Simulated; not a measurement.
# H$_{2}$: geometry relaxation

H$_{2}$, computed with RKS PBE0-D4/def2-TZVP.

Figures and captions count atoms from 1; the log counts them from 0 in places.

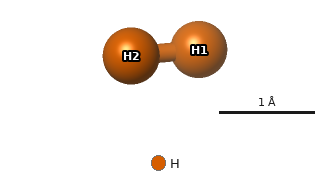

**Figure 1.** The input geometry (ball-and-stick view, seen at a tilt; atoms are numbered from 1 in the order of the input). Bond lengths as drawn: H–H 0.75 Å.

## Input
```yaml
crystal:
  periodic: [false, false, false]
  atoms:
    - {symbol: H, position_ang: [-0.251746, -0.657170, 2.839221]}
    - {symbol: H, position_ang: [0.348358, -0.780428, 2.408497]}
basis:
  gaussian: {orbitals: def2-TZVP}
hamiltonian: {xc: pbe0, dispersion: d4}
relax: {f_tol: 0.005, max_steps: 200}
```

Hardware: 8 threads of Intel Xeon @ 2.50GHz, 180 GiB of memory available, shared host.

Command:
```bash
dft run in.yaml --threads 8 --pin off --events-out ev --progress --plain --max-ram 19148MiB
```

## The program's output
```
Functional definition: PBE0
  name "PBE0"
  cite "Adamo & Barone, J. Chem. Phys. 110, 6158 (1999) doi:10.1063/1.478522"
  cite "Perdew, Burke & Ernzerhof, Phys. Rev. Lett. 77, 3865 (1996) doi:10.1103/PhysRevLett.77.3865"
  parent pbe
  parameter a = 0.25
  parameter kappa = 0.804
  parameter beta = 0.06672455060314922
  exchange = (1 - a)*pbe_x(kappa = kappa, mu = beta*pi^2/3) + a*exact_x
  correlation = pbe_c(beta = beta)
88 factors; their error is unknown
mean field evaluation 1: about -31.7049 eV, gradient 5.0e0 eV
mean field evaluation 2: about -31.7887 eV, gradient 7.3e-1 eV
mean field evaluation 4: about -31.7885 eV, gradient 5.9e-2 eV
mean field evaluation 8: about -31.7885 eV, gradient 1.7e-5 eV
mean field -31.78851344 eV, -1.1682063220 hartree, gradient 1.7e-5 eV, S^2 0.000000; 0 other end points of the search recorded, 0 dependent functions left out
the calculation of the forces begins
reference -31.78852933 eV, -1.1682069057 hartree; 1, 1 occupied and 11, 11 virtual orbitals, 88 factors
relax step   1: F+E_penalty+E_count = -31.79012095 eV  Δ(F+E_penalty+E_count) = +0.000e0 eV  max|allowed force component| = 7.964e-2 eV/Å  Δτ_max = 0.0000 Å  (15 SCF iters, accepted)
these checks for a lower state are left out or cut short: starts, cluster_reference, orbital_swaps, neighbouring_geometries, increment
88 factors; their error is unknown
mean field evaluation 16: about -31.7887 eV, gradient 8.2e-6 eV
mean field -31.78865268 eV, -1.1682114389 hartree, gradient 8.2e-6 eV, S^2 0.000000; 0 other end points of the search recorded, 0 dependent functions left out
the calculation of the forces begins
reference -31.78866854 eV, -1.1682120218 hartree; 1, 1 occupied and 11, 11 virtual orbitals, 88 factors
relax step   2: F+E_penalty+E_count = -31.79025924 eV  Δ(F+E_penalty+E_count) = -1.383e-4 eV  max|allowed force component| = 1.663e-3 eV/Å  Δτ_max = 0.0014 Å  (18 SCF iters, accepted)
88 factors; their error is unknown
mean field -31.78865268 eV, -1.1682114389 hartree, gradient 8.1e-6 eV, S^2 0.000000; 1 other end points of the search recorded, 0 dependent functions left out
the calculation of the forces begins
reference -31.78866854 eV, -1.1682120218 hartree; 1, 1 occupied and 11, 11 virtual orbitals, 88 factors
Total energy: -31.79027510 eV, -1.1682710618 hartree
Atom 0 at    -0.250657    -0.657394     2.838439 Å, force     0.001663    -0.000342    -0.001194 eV/Å
Atom 1 at     0.347269    -0.780204     2.409279 Å, force    -0.001663     0.000342     0.001194 eV/Å
Dipole moment:     0.000000    -0.000000    -0.000000 e Å
```

## Trajectory as extended XYZ (Å, eV, eV/Å), 2 frames, from step=1 to step=2
```
2
Properties=species:S:1:pos:R:3:forces:R:3 step=1 energy=-31.79012
H    -0.2517   -0.6572    2.8392    0.0796  -0.0164  -0.0572
H     0.3484   -0.7804    2.4085   -0.0796   0.0164   0.0572
2
Properties=species:S:1:pos:R:3:forces:R:3 step=2 energy=-31.79026
H    -0.2507   -0.6574    2.8384    0.0017  -0.0003  -0.0012
H     0.3473   -0.7802    2.4093   -0.0017   0.0003   0.0012
```

## Key numbers

- outcome: converged
- total energy: −31.7903 eV
- mean-field energy: −31.7887 eV
- dispersion energy: −0.0016 eV
- SCF solution under orbital rotations: stable
- largest force (length of the vector) at the end: 0.002 eV/Å
- dipole moment: 0.00 D
- peak memory: 0.64 GiB

The PBE0-D4/def2-TZVP relaxation behind this (2 atoms in its input) took 0.36 s (wall time) on 8 threads of Intel Xeon at 2.5 GHz. The machine was shared, and the program was a development build.
